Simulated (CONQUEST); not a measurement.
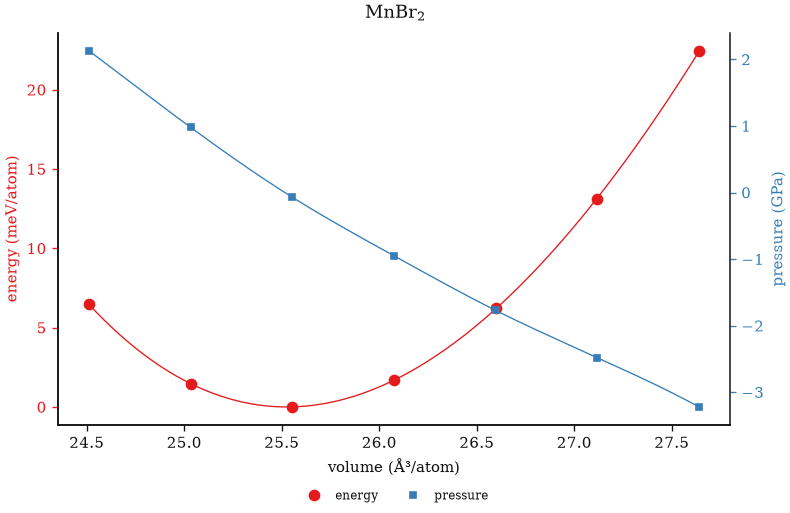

Computed with CONQUEST 1.3: DFT in numerical atomic orbitals with pseudopotentials, collinear spins; energies at scaled volumes of the given cell, shape and fractions fixed, counted from the fit's minimum, third-order Birch-Murnaghan fit. Level: PBEsol, collinear spin.

- k mesh: 7×5×4
- occupations: Fermi–Dirac
- smearing width: 0.05 eV
- potentials: PseudoDojo NC PBEsol
- program settings: basis DZP, grid points 40,72,72

Cell as given: a = 3.820 Å, b = 6.190 Å, c = 6.616 Å, α = 90.00°, β = 90.00°, γ = 90.00°; 6 atoms.

Figure. Energy and pressure against volume for MnBr₂, space group P-3m1 (No. 164).

A third-order Birch–Murnaghan fit gives V0 = 25.53 Å³/atom, B0 = 47.6 GPa and B′ = 4.6. The energy is 6.49 meV/atom at volume 24.51 Å³/atom and 22.46 meV/atom at 27.64 Å³/atom; the lowest computed point is at volume 25.55 Å³/atom (0.01 meV/atom). The pressure falls from 2.13 GPa at volume 24.51 Å³/atom to −3.22 GPa at 27.64 Å³/atom, and changes sign near 25.52 Å³/atom.

Keep in mind: shape and atomic fractions are frozen while scaling, which makes layered, chain and framework solids too stiff.

Time and hardware: the PBEsol equation of state behind this took 19 min of wall time on one thread of AMD EPYC 7R43 (Zen 3). The host was shared, so the time is rough.
